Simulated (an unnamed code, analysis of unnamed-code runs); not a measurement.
## The vacancy V_Cl in Li2ZnCl4 (Fd-3m) at charge +1

How does the lattice of Li2ZnCl4 (Fd-3m) respond to V_Cl at charge +1, and which states lie at the filling edge? The model is a cell of 56 host atoms with 1 Cl taken out.

Method: plane-wave PAW DFT, PBEsol; relaxation and single points of a defect supercell at fixed charge in a uniform background, in the unnamed code.

### Step 1. Starting point

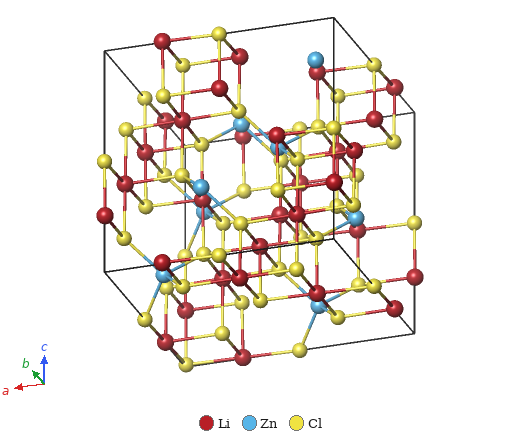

Start, viewed from a free direction; lithium red, zinc blue, chlorine yellow. Bonds to atoms that aren't drawn are left out. Some periodic images of atoms are drawn too.

The cell holds 55 atoms: 16 Li, 8 Zn and 31 Cl. Its edges and angles: a = 10.232 Å, b = 10.232 Å, c = 10.232 Å, α = 90.0°, β = 90.0°, γ = 90.0°. It derives from Li2ZnCl4 (space group Fd-3m). Nearest the centre at fractional (0.378, 0.622, 0.622): Zn22 at 2.28 Å, Li12 at 2.52 Å, Li6 at 2.52 Å, Li1 at 2.52 Å, Cl50 at 3.52 Å, Cl55 at 3.52 Å, Cl32 at 3.52 Å, Cl40 at 3.62 Å. The cell carries charge +1.

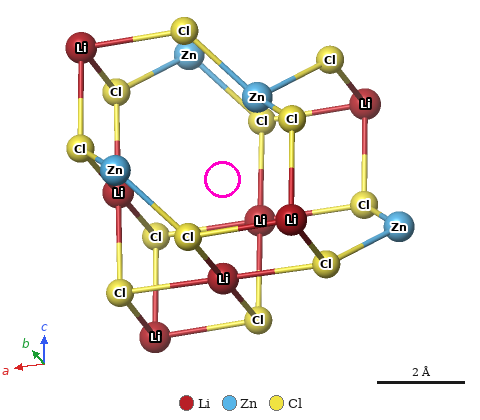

The atoms within 5 Å of the centre. A ring marks the centre wherever it is empty.

The host's dielectric constants go in as inputs: 3.24 for the electrons alone, 8.04 with the ions, from a response run on this crystal (DFPT, PBEsol) at that run's own cell.

The cell's shortest repeat is 10.2 Å.

### Step 2. Relaxing the atoms, PBEsol

Each atom starts 0.05 Å or so off its site in a random direction: a symmetric start keeps its symmetry, and would miss off-centre moves and Jahn–Teller distortions. Forces are taken at the zone centre alone. The cell holds 1 electron fewer than the neutral one, with a uniform background that keeps it neutral on the whole.

The input, qp1.relax_smeared/input.yaml:

```yaml
crystal:
  lattice:
    - [10.23227833, 0.0, 0.0]
    - [0.0, 10.23227833, 0.0]
    - [0.0, 0.0, 10.23227833]
  atoms:
    - { symbol: Li, position: [0.375, 0.375, 0.625] }
    - { symbol: Li, position: [0.375, 0.875, 0.125] }
    - { symbol: Li, position: [0.875, 0.375, 0.125] }
    - { symbol: Li, position: [0.875, 0.875, 0.625] }
    - { symbol: Li, position: [0.375, 0.125, 0.875] }
    - { symbol: Li, position: [0.375, 0.625, 0.375] }
    - { symbol: Li, position: [0.875, 0.125, 0.375] }
    - { symbol: Li, position: [0.875, 0.625, 0.875] }
    - { symbol: Li, position: [0.125, 0.125, 0.625] }
    - { symbol: Li, position: [0.125, 0.625, 0.125] }
    - { symbol: Li, position: [0.625, 0.125, 0.125] }
    - { symbol: Li, position: [0.625, 0.625, 0.625] }
    - { symbol: Li, position: [0.125, 0.375, 0.875] }
    - { symbol: Li, position: [0.125, 0.875, 0.375] }
    - { symbol: Li, position: [0.625, 0.375, 0.375] }
    - { symbol: Li, position: [0.625, 0.875, 0.875] }
    - { symbol: Zn, position: [0.0, 0.0, 0.0] }
    - { symbol: Zn, position: [0.0, 0.5, 0.5] }
    - { symbol: Zn, position: [0.5, 0.0, 0.5] }
    - { symbol: Zn, position: [0.5, 0.5, 0.0] }
    - { symbol: Zn, position: [0.25, 0.25, 0.25] }
    - { symbol: Zn, position: [0.25, 0.75, 0.75] }
    - { symbol: Zn, position: [0.75, 0.25, 0.75] }
    - { symbol: Zn, position: [0.75, 0.75, 0.25] }
    - { symbol: Cl, position: [0.37837204, 0.12162796, 0.12162796] }
    - { symbol: Cl, position: [0.37837204, 0.62162796, 0.62162796] }
    - { symbol: Cl, position: [0.87837204, 0.12162796, 0.62162796] }
    - { symbol: Cl, position: [0.87837204, 0.62162796, 0.12162796] }
    - { symbol: Cl, position: [0.37162796, 0.37162796, 0.87162796] }
    - { symbol: Cl, position: [0.37162796, 0.87162796, 0.37162796] }
    - { symbol: Cl, position: [0.87162796, 0.37162796, 0.37162796] }
    - { symbol: Cl, position: [0.87162796, 0.87162796, 0.87162796] }
    - { symbol: Cl, position: [0.37837204, 0.37837204, 0.37837204] }
    - { symbol: Cl, position: [0.37837204, 0.87837204, 0.87837204] }
    - { symbol: Cl, position: [0.87837204, 0.37837204, 0.87837204] }
    - { symbol: Cl, position: [0.87837204, 0.87837204, 0.37837204] }
    - { symbol: Cl, position: [0.37162796, 0.12837204, 0.62837204] }
    - { symbol: Cl, position: [0.37162796, 0.62837204, 0.12837204] }
    - { symbol: Cl, position: [0.87162796, 0.12837204, 0.12837204] }
    - { symbol: Cl, position: [0.87162796, 0.62837204, 0.62837204] }
    - { symbol: Cl, position: [0.12837204, 0.37162796, 0.62837204] }
    - { symbol: Cl, position: [0.12837204, 0.87162796, 0.12837204] }
    - { symbol: Cl, position: [0.62837204, 0.37162796, 0.12837204] }
    - { symbol: Cl, position: [0.62837204, 0.87162796, 0.62837204] }
    - { symbol: Cl, position: [0.12837204, 0.12837204, 0.87162796] }
    - { symbol: Cl, position: [0.12837204, 0.62837204, 0.37162796] }
    - { symbol: Cl, position: [0.62837204, 0.12837204, 0.37162796] }
    - { symbol: Cl, position: [0.62837204, 0.62837204, 0.87162796] }
    - { symbol: Cl, position: [0.12162796, 0.37837204, 0.12162796] }
    - { symbol: Cl, position: [0.12162796, 0.87837204, 0.62162796] }
    - { symbol: Cl, position: [0.62162796, 0.37837204, 0.62162796] }
    - { symbol: Cl, position: [0.62162796, 0.87837204, 0.12162796] }
    - { symbol: Cl, position: [0.12162796, 0.12162796, 0.37837204] }
    - { symbol: Cl, position: [0.12162796, 0.62162796, 0.87837204] }
    - { symbol: Cl, position: [0.62162796, 0.12162796, 0.87837204] }
    - { symbol: Cl, position: [0.62162796, 0.62162796, 0.37837204] }
  supercell: [1, 1, 1]
  defects: [{ vacancy: 25 }]
total_charge: 1
basis:
  ecutwfc: 420
  xc_grid: 2
hamiltonian:
  xc: pbesol
  pseudopotentials: { kind: paw, paw: { folder: soft_1 }, xc_functional: pbe }
kpoints:
  mp_grid: { grid: [1, 1, 1] }
scf:
  occupations: { method: fermi_dirac, width: 0.01 }
  max_iter: 60
output:
  forces: true
  charged_corrections: { epsilon: 3.24, static_epsilon: 8.04 }
relax:
  f_tol: 0.01
  max_steps: 80
  random_displacement: { amplitude: 0.05, seed: 410 }
checkpoint:
  write: "../qp1.relax_smeared.run"
  compress: false
  write_wavefunctions: true
  write_every: 100000
```

Launch:

```bash
$ dft run input.yaml --threads 4 --pin off --max-ram 7536MiB --backend cpu --events-out ev --progress --plain --runs-dir out
```

Numbers of over 12 decimals in the logs are rounded to 6 here.

What it wrote:

```text
[... repeated set-up lines and file paths are left out, and long positions are rounded to six places ...]
Engine: dft, aarch64-unknown-linux-gnu
Pseudopotentials: kind: paw
Pseudopotential: Li, paw, valence charge 3, recommended cutoff 420 eV (normal), soft_1/Li.paw
Pseudopotential: Zn, paw, valence charge 12, recommended cutoff 420 eV (normal), soft_1/Zn.paw
Pseudopotential: Cl, paw, valence charge 7, recommended cutoff 420 eV (normal), soft_1/Cl.paw
Functional definition: PBEsol
  exchange = pbesol_x
  correlation = pbesol_c
Crystal: 55 atoms, lattice volume = 1071.315 Å³
Basis set: ecut = 420 eV, 20863 PW (Γ), exchange–correlation on 144×144×144 points (8 copies of the dense FFT grid, shifted against one another)
Bands: 235, of which v1, the nominal top of the filled ones, is band 180 counted from 1 (179 counted from 0)
Symmetry: 1 space group operations
k-points: 1
Non-local potential: Li, projectors of the file, l = 0: 3, l = 1: 2, l = 2: 1
Non-local potential: Zn, projectors of the file, l = 0: 2, l = 1: 2, l = 2: 3, l = 3: 1
Non-local potential: Cl, projectors of the file, l = 0: 2, l = 1: 2, l = 2: 1
PAW form: soft (Blöchl's): semilocal exchange-correlation on the pseudo side does not see the compensation charge
PAW frozen core: Zn, regenerated for the run's functional, and the local potential with it (the file was generated under x = pbe(κ = 0.804, μ = 0.219515), c = pbe(β = 0.066725))
PAW frozen core: Cl, regenerated for the run's functional, and the local potential with it (the file was generated under x = pbe(κ = 0.804, μ = 0.219515), c = pbe(β = 0.066725))
PAW one-centre angular grid: Li, 110 points (default); XC on 64 Gauss nodes
PAW one-centre angular grid: Zn, 590 points (default); XC on 64 Gauss nodes
PAW one-centre angular grid: Cl, 110 points (default); XC on 64 Gauss nodes
Initial density: superposition of atomic densities (chi_scale 0.1, normalization cell, long waves kept (reshape's long-wave potential 0.24 eV rms))
Initial wavefunctions: pseudopotential atomic-orbital guess
Functional: x = pbesol(κ = 0.804, μ = 0.123457), c = pbesol(β = 0.046)
SCF iter   1: F=—  HF=-62485.888476 eV  |F-HF|=—  |Δ(HF+E_count)|=         —  Δρ=8.92e-2  dr2=5.33e1  ethr=3.10e-3  ⟨swp⟩=7.0  Hψ=1125  notcnv=0  defer=43
preconditioner: auto → Resta (q_TF=auto, 2.275 Å⁻¹)  ε∞=3.3  [insulator: Δε(μ)=2.474 eV  Ē_g=13.662 eV  σ=0.010 eV  W_gap=1.00  n_scr=202 (ndim 8)  ℏωp=20.5 eV  f_vac=0.003  D(μ)=0.00/eV (n_scr^D=0)  ε∞_Penn≈3.3]
SCF iter   2: F=—  HF=-62468.271386 eV  |F-HF|=—  |Δ(HF+E_count)|=    1.76e1  Δρ=1.40e-2  dr2=2.33e0  ethr=3.10e-3  ⟨swp⟩=4.0  Hψ=595  notcnv=0  defer=46
SCF iter   3: F=—  HF=-62466.455057 eV  |F-HF|=—  |Δ(HF+E_count)|=    1.82e0  Δρ=1.15e-2  dr2=1.51e0  ethr=6.47e-4  ⟨swp⟩=2.0  Hψ=331  notcnv=0  defer=46
SCF iter   4: F=—  HF=-62466.354661 eV  |F-HF|=—  |Δ(HF+E_count)|=   1.00e-1  Δρ=5.77e-3  dr2=2.31e-1  ethr=4.20e-4  ⟨swp⟩=2.0  Hψ=408  notcnv=0  defer=51
SCF iter   5: F=—  HF=-62466.473892 eV  |F-HF|=—  |Δ(HF+E_count)|=   1.19e-1  Δρ=1.80e-3  dr2=4.81e-2  ethr=6.42e-5  ⟨swp⟩=3.0  Hψ=412  notcnv=0  defer=51
SCF iter   6: F=—  HF=-62466.468918 eV  |F-HF|=—  |Δ(HF+E_count)|=   4.97e-3  Δρ=1.28e-3  dr2=1.08e-2  ethr=1.34e-5  ⟨swp⟩=3.0  Hψ=320  notcnv=0  defer=51
SCF iter   7: F=—  HF=-62466.469645 eV  |F-HF|=—  |Δ(HF+E_count)|=   7.27e-4  Δρ=5.35e-4  dr2=1.82e-3  ethr=2.99e-6  ⟨swp⟩=3.0  Hψ=325  notcnv=0  defer=51
SCF iter   8: F=—  HF=-62466.471824 eV  |F-HF|=—  |Δ(HF+E_count)|=   2.18e-3  Δρ=4.45e-4  dr2=1.09e-3  ethr=5.06e-7  ⟨swp⟩=3.0  Hψ=322  notcnv=0  defer=51
SCF iter   9: F=—  HF=-62466.471768 eV  |F-HF|=—  |Δ(HF+E_count)|=   5.60e-5  Δρ=2.99e-5  dr2=1.80e-5  ethr=3.02e-7  ⟨swp⟩=4.0  Hψ=424  notcnv=0  defer=46
SCF iter  10: F=—  HF=-62466.471816 eV  |F-HF|=—  |Δ(HF+E_count)|=   4.77e-5  Δρ=1.41e-5  dr2=2.84e-6  ethr=5.00e-9  ⟨swp⟩=2.0  Hψ=356  notcnv=0  defer=46
SCF iter  11: F=-62466.471819 eV  HF=-62466.471820 eV  |F-HF|=1.65e-6  |Δ(HF+E_count)|=   4.26e-6  Δρ=1.58e-5  dr2=1.49e-6  ethr=6.94e-10  ⟨swp⟩=5.0  Hψ=734  notcnv=0
SCF 1 converged in 11 iterations: F = -62466.471819 eV  dr2 = 1.49e-6
  greatest PAW one-centre occupation: 1.000 electrons in one spin orbital (limit 2), on the Li atom at site 13 (counted from 0), in its partial waves of l = 0
relax step   1: F+E_penalty+E_count = -62466.47181872 eV  Δ(F+E_penalty+E_count) = +0.000e0 eV  max|allowed force component| = 1.346e0 eV/Å  Δτ_max = 0.0000 Å  (11 SCF iters, dr2 threshold 2.50e-6 eV, accepted)
[... the SCF cycles and remarks between the steps are left out from here to the last step ...]
relax step   2: F+E_penalty+E_count = -62467.14218766 eV  Δ(F+E_penalty+E_count) = -6.704e-1 eV  max|allowed force component| = 8.781e-1 eV/Å  Δτ_max = 0.1946 Å  (7 SCF iters, dr2 threshold 1.00e-4 eV, accepted)
relax step   3: F+E_penalty+E_count = -62467.45526875 eV  Δ(F+E_penalty+E_count) = -3.131e-1 eV  max|allowed force component| = 3.807e-1 eV/Å  Δτ_max = 0.1947 Å  (7 SCF iters, dr2 threshold 4.82e-5 eV, accepted)
relax step   4: F+E_penalty+E_count = -62467.60134297 eV  Δ(F+E_penalty+E_count) = -1.461e-1 eV  max|allowed force component| = 2.318e-1 eV/Å  Δτ_max = 0.1949 Å  (6 SCF iters, dr2 threshold 2.72e-5 eV, accepted)
relax step   5: F+E_penalty+E_count = -62467.67308090 eV  Δ(F+E_penalty+E_count) = -7.174e-2 eV  max|allowed force component| = 1.014e-1 eV/Å  Δτ_max = 0.1949 Å  (7 SCF iters, dr2 threshold 1.01e-5 eV, accepted)
relax step   6: F+E_penalty+E_count = -62467.69190679 eV  Δ(F+E_penalty+E_count) = -1.883e-2 eV  max|allowed force component| = 2.560e-2 eV/Å  Δτ_max = 0.1473 Å  (7 SCF iters, dr2 threshold 1.97e-6 eV, accepted)
relax step   7: F+E_penalty+E_count = -62467.69293086 eV  Δ(F+E_penalty+E_count) = -1.024e-3 eV  max|allowed force component| = 2.258e-2 eV/Å  Δτ_max = 0.0367 Å  (7 SCF iters, accepted)
SCF iter   1: F=—  HF=-62467.692157 eV  |F-HF|=—  |Δ(HF+E_count)|=         —  Δρ=3.69e-4  dr2=8.42e-4  ethr=9.65e-6  ⟨swp⟩=6.0  Hψ=584  notcnv=0  defer=46
SCF iter   2: F=—  HF=-62467.692128 eV  |F-HF|=—  |Δ(HF+E_count)|=   2.90e-5  Δρ=1.94e-4  dr2=2.36e-4  ethr=2.34e-7  ⟨swp⟩=2.0  Hψ=338  notcnv=0  defer=46
SCF iter   3: F=—  HF=-62467.692110 eV  |F-HF|=—  |Δ(HF+E_count)|=   1.75e-5  Δρ=2.63e-5  dr2=8.00e-6  ethr=6.55e-8  ⟨swp⟩=2.0  Hψ=317  notcnv=0  defer=46
SCF iter   4: F=—  HF=-62467.693511 eV  |F-HF|=—  |Δ(HF+E_count)|=   1.40e-3  Δρ=2.25e-5  dr2=3.16e-6  ethr=2.22e-9  ⟨swp⟩=2.0  Hψ=369  notcnv=0  defer=46
SCF iter   5: F=—  HF=-62467.693510 eV  |F-HF|=—  |Δ(HF+E_count)|=   1.01e-6  Δρ=8.40e-6  dr2=6.59e-7  ethr=8.78e-10  ⟨swp⟩=2.0  Hψ=322  notcnv=0  defer=46
SCF iter   6: F=-62467.693510 eV  HF=-62467.693510 eV  |F-HF|=1.53e-8  |Δ(HF+E_count)|=   2.01e-7  Δρ=2.38e-6  dr2=6.92e-8  ethr=2.78e-11  ⟨swp⟩=3.0  Hψ=873  notcnv=0
SCF 8 converged in 6 iterations: F = -62467.693510 eV  dr2 = 6.92e-8
relax step   8: F+E_penalty+E_count = -62467.69350990 eV  Δ(F+E_penalty+E_count) = -5.790e-4 eV  max|allowed force component| = 3.072e-3 eV/Å  Δτ_max = 0.0076 Å  (6 SCF iters, accepted)
NSCF: frozen V_eff on 1 k-points
the band table was solved once a step of the walk had ended and its energy, with any forces and stress, was formed, with the checks that follow a solve (1213 applications of the Hamiltonian). They found nothing against the state; [...]
SCF converged after 6 iterations
Free energy (F): -62467.693510 eV
Harris-Foulkes:  -62467.693510 eV  (|F-HF|=1.53e-8)
Internal energy: -62467.693510 eV  (E = F + TS)
E sigma→0 (E₀):  -62467.693510 eV
Fermi energy:    4.042576 eV
--- Per-component energies (eV) ---
  E_band       = -2160.862212
  E_kinetic    = 6167.406922
  E_local      = -28810.350079  (includes V_loc(G=0)·N_el)
  E_nonlocal   = 7260.128104
  E_hartree    = 10574.005993
  E_xc         = -4054.252618
  E_vxc        = -4182.831013  (∫ρ·V_xc dr)
  E_paw        = -35148.624537  (= ΣΔE_a)
  E_vpaw       = -3743.233057  (= ΣTr[D̂ρ^β])
  E_aug_tail   = 0.005416  (compensation charges beyond the density's cutoff)
  E_ewald      = -18464.822955
  E_core_change = 8.810245  (= ΣΔE_core)
  E_smearing   = -0.000000  (= −TS)
  E_closure    = -0.000000  (closes the sum)
  E_deformation_potential = 10.555929  (in the stress; not in F)
  Σ components = -62467.693510   (vs F -62467.693510, Δ=0.00e0)
--- Forces (eV/Å), atoms counted from 1 ---
  atom   1  Li     0.00027392    -0.00006733    -0.00028816
  atom   2  Li     0.00012352     0.00030348     0.00307017
  [... 3 atoms left out ...]
  atom   6  Li     0.00056368    -0.00030727    -0.00026752
  [... 5 atoms left out ...]
  atom  12  Li     0.00005744    -0.00014197    -0.00077374
  [... 9 atoms left out ...]
  atom  22  Zn    -0.00042111     0.00061125     0.00082462
  [... 5 atoms left out ...]
  atom  28  Cl     0.00014342    -0.00035530     0.00058062
  [... 3 atoms left out ...]
  atom  32  Cl    -0.00014338    -0.00047999    -0.00050832
  [... 7 atoms left out ...]
  atom  40  Cl    -0.00052124    -0.00034914     0.00026737
  [... 4 atoms left out ...]
  atom  45  Cl    -0.00057145     0.00020287    -0.00051530
  [... 4 atoms left out ...]
  atom  50  Cl     0.00039386    -0.00025815    -0.00003633
  [... 4 atoms left out ...]
  atom  55  Cl     0.00043342     0.00025382    -0.00050576
  max |Σ_I F_I| component: 1.26e-4 eV/Å
--- Charged-cell corrections in eV (Makov–Payne, q = +1.000 e, ε = 8.040) ---
  F (periodic)     = -62467.693510  (uncorrected; the corrections below are reported, never added to it)
  E_corr1          = +0.248312  (monopole, q²α_M/2εL)
  F Makov-Payne    = -62467.445198  (F + E_corr1; no measured alignment; for a localised charge, not one spread in a band: unchecked)
  no potential alignment in this run, which stands beside a crystal: run the host's input off dft write-host-input, and read the two finished runs by dft place-levels (neither reads a slab, a wire or a sheet, whose cell leaves a vacuum)
--- Band table (eV) ---
  k-point 0: bands = ["-40.9088", "-40.9085", "-40.9085", "-40.8820", [... 227 left out ...] "11.6899", "11.6992", "11.7418", "11.7420"]
--- Relaxed structure (8 steps of the walk, 8 accepted, 0 SCFs on fresh bases) ---
  F+E_penalty+E_count = -62467.69350990 eV   max|allowed force component| = 3.072e-3 eV/Å
  atoms:
    - { symbol: Li, position: [0.381512, 0.343608, 0.617975] }
    - { symbol: Li, position: [0.378078, 0.879103, 0.130028] }
    [... 3 atoms left out ...]
    - { symbol: Li, position: [0.381482, 0.618024, 0.343606] }
    [... 5 atoms left out ...]
    - { symbol: Li, position: [0.655904, 0.617989, 0.618025] }
    [... 9 atoms left out ...]
    - { symbol: Zn, position: [0.194723, 0.804805, 0.804715] }
    [... 5 atoms left out ...]
    - { symbol: Cl, position: [0.371246, 0.373853, 0.862676] }
    [... 3 atoms left out ...]
    - { symbol: Cl, position: [0.378480, 0.380655, 0.380615] }
    [... 7 atoms left out ...]
    - { symbol: Cl, position: [0.136805, 0.373826, 0.628215] }
    [... 4 atoms left out ...]
    - { symbol: Cl, position: [0.136799, 0.628275, 0.373793] }
    [... 4 atoms left out ...]
    - { symbol: Cl, position: [0.618871, 0.380644, 0.621006] }
    [... 4 atoms left out ...]
    - { symbol: Cl, position: [0.618861, 0.621045, 0.380633] }
```

It took 51 s on 4 threads of Arm Neoverse V1, shared host; peak memory 1.1 GiB; 3.2 min of CPU time.

Relaxation path:

```tsv
step	energy less that of the first step (eV)	largest force component (eV/Å)
1	0.0000	1.3458
2	-0.6704	0.8781
3	-0.9834	0.3807
4	-1.1295	0.2318
5	-1.2013	0.1014
6	-1.2201	0.0256
7	-1.2211	0.0226
8	-1.2217	0.0031
```

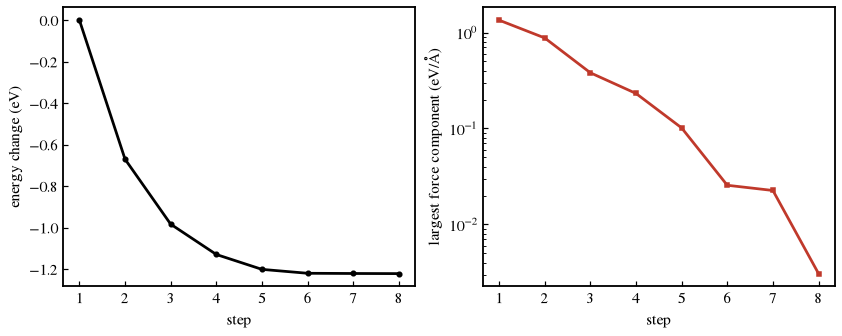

Energy and largest force along the relaxation.

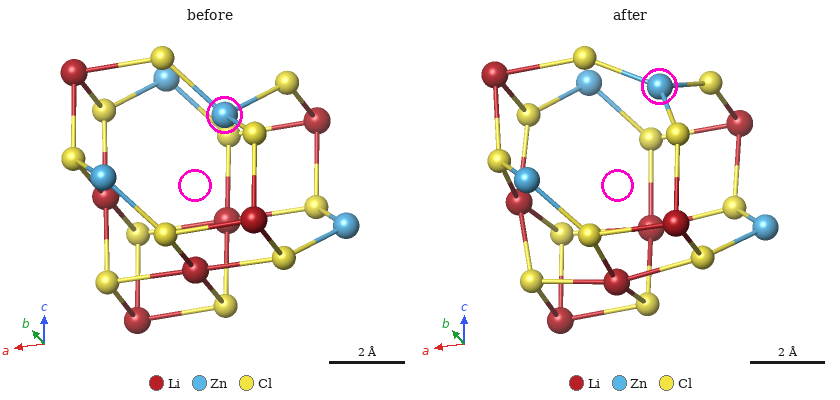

Before and after: the atoms that start within 5 Å of the centre. Zn22, which moves most, is ringed if it is among them. A ring with no atom in it marks the empty centre.

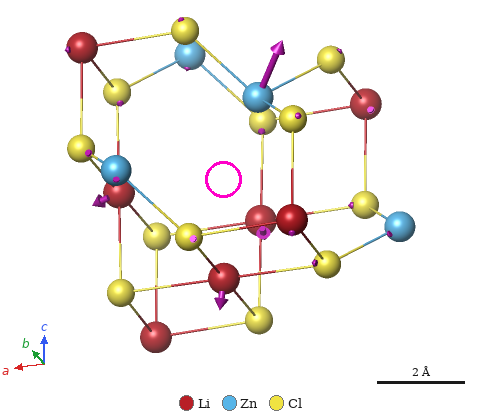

Displacements in the relaxation from the typed sites near the centre, exaggerated, the mean shift taken out; the longest in the cell stands for 0.97 Å. A ring marks the centre wherever it is empty.

The atoms that moved most (Å, from the sites as typed, ahead of the random displacement, the mean shift of all atoms taken out):

```tsv
atom	dx	dy	dz	length
Zn22	-0.562	0.562	0.561	0.973
Li1	0.071	-0.320	-0.070	0.335
Li12	0.320	-0.071	-0.070	0.335
Li6	0.070	-0.070	-0.320	0.335
Cl36	-0.012	-0.130	0.013	0.131
Cl39	0.130	0.012	0.012	0.131
Cl37	-0.012	0.012	-0.130	0.131
Zn17	-0.057	0.057	0.057	0.099
```

The largest force component ends at 0.0031 eV/Å, within the tolerance of 0.01 eV/Å. The energy fell by 1.22 eV, counted from the randomly displaced start.

The atoms nearest to the centre after the run:

```tsv
atom	distance (Å)
Li12	2.840
Li1	2.845
Li6	2.845
Zn22	3.249
Cl50	3.484
Cl55	3.484
Cl32	3.487
Cl47	3.534
Cl43	3.535
Cl28	3.538
Cl29	3.539
Cl40	3.542
Cl45	3.542
```

(Continued in part 2 of 2.)

[Logs are printed without paths, hosts, clocks, repeated set-up lines and the standing remarks that a program may print on its own settings, such as how far it seeks lower states.]

[Hosts, paths, dates, database ids (printed as entryN), source tags and the programs' standing remarks are cut or masked in the printed files.]

[A defect's name tells the site on which it was built; relaxed atoms can leave that site.]

[For some hosts the program warned that the k-mesh of the response run may be too coarse for force constants and the static dielectric constant; such warnings are not shown here.]
